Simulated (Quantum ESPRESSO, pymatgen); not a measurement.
# Lattice constants of LaS: measured and computed

LaS in the cubic space group Fm3̄m; a = 5.854 Å, as measured (High Temperature Science 2, 398 (1970)). The cell and the atoms were relaxed at zero pressure with six functionals in Quantum ESPRESSO.

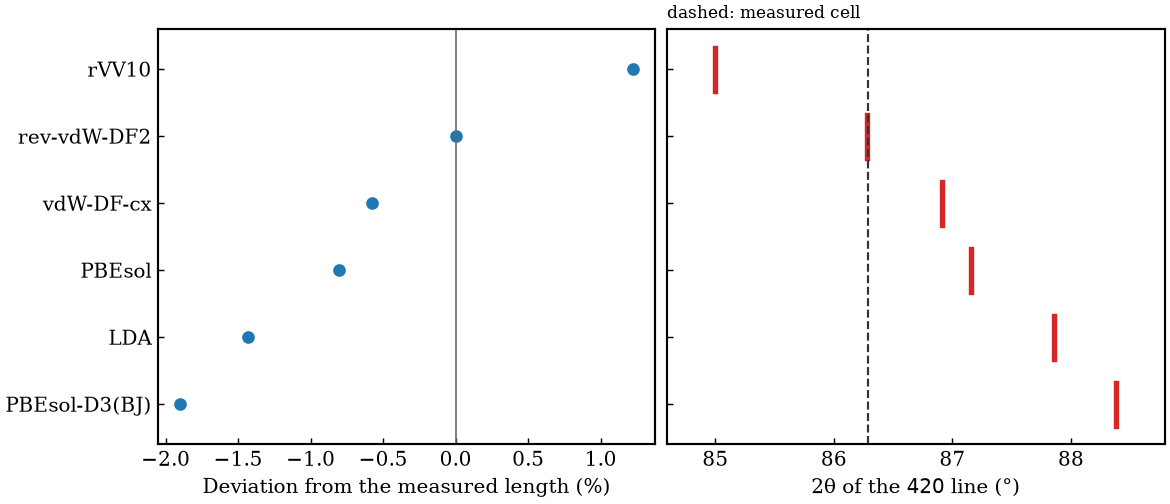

rev-vdW-DF2 comes closest to the measured volume (0.0 %); PBEsol-D3(BJ) gives the smallest cell (−5.6 %) and rVV10 the largest (+3.7 %). The dispersion correction in PBEsol-D3(BJ) makes the cell's volume 3.3 % smaller than with PBEsol alone. In a powder pattern that matters: with Co Kα radiation (1.7903 Å) the (420) line stands at 86.29° for the measured cell and between 85.00° and 88.38° for the computed ones, a smaller cell giving the larger angle. The computed cells leave out thermal expansion and zero-point motion, which usually make a real cell slightly larger; the temperature of the measurement isn't recorded.

| functional | a (Å) | volume (%) |
| --- | --- | --- |
| measured | 5.854 |  |
| PBEsol-D3(BJ) | 5.743 | −5.6 |
| LDA | 5.770 | −4.2 |
| PBEsol | 5.807 | −2.4 |
| vdW-DF-cx | 5.820 | −1.7 |
| rev-vdW-DF2 | 5.854 | +0.0 |
| rVV10 | 5.925 | +3.7 |

What the underlying runs cost (LaS), on shared hosts:

| program | run | level | atoms | k-mesh | cutoff | hardware | wall time |
| --- | --- | --- | --- | --- | --- | --- | --- |
| pymatgen | X-ray powder pattern | – | – | – | – | 3 threads of Intel Xeon at 2.80GHz (Skylake/Cascade Lake) | 3 s |
| Quantum ESPRESSO's pw.x | cell relaxation | PBEsol | 2 | 8×8×8 | 544.2 eV | 3 MPI ranks of Intel Xeon at 2.80GHz (Skylake/Cascade Lake) | 59 s |
| Quantum ESPRESSO's pw.x | cell relaxation | LDA | 2 | 8×8×8 | 544.2 eV | 3 MPI ranks of Intel Xeon at 2.80GHz (Skylake/Cascade Lake) | 85 s |
| Quantum ESPRESSO's pw.x | cell relaxation | PBEsol-D3(BJ) | 2 | 8×8×8 | 544.2 eV | 3 MPI ranks of Intel Xeon at 2.80GHz (Skylake/Cascade Lake) | 1.8 min |
| Quantum ESPRESSO's pw.x | cell relaxation | vdW-DF-cx | 2 | 8×8×8 | 544.2 eV | 3 MPI ranks of Intel Xeon at 2.80GHz (Skylake/Cascade Lake) | 4.6 min |
| Quantum ESPRESSO's pw.x | cell relaxation | rVV10 | 2 | 8×8×8 | 544.2 eV | 3 MPI ranks of Intel Xeon at 2.80GHz (Skylake/Cascade Lake) | 77 s |
| Quantum ESPRESSO's pw.x | cell relaxation | rev-vdW-DF2 | 2 | 8×8×8 | 544.2 eV | 3 MPI ranks of Intel Xeon at 2.80GHz (Skylake/Cascade Lake) | 67 s |

[This study's Quantum ESPRESSO runs used version 7.5.]
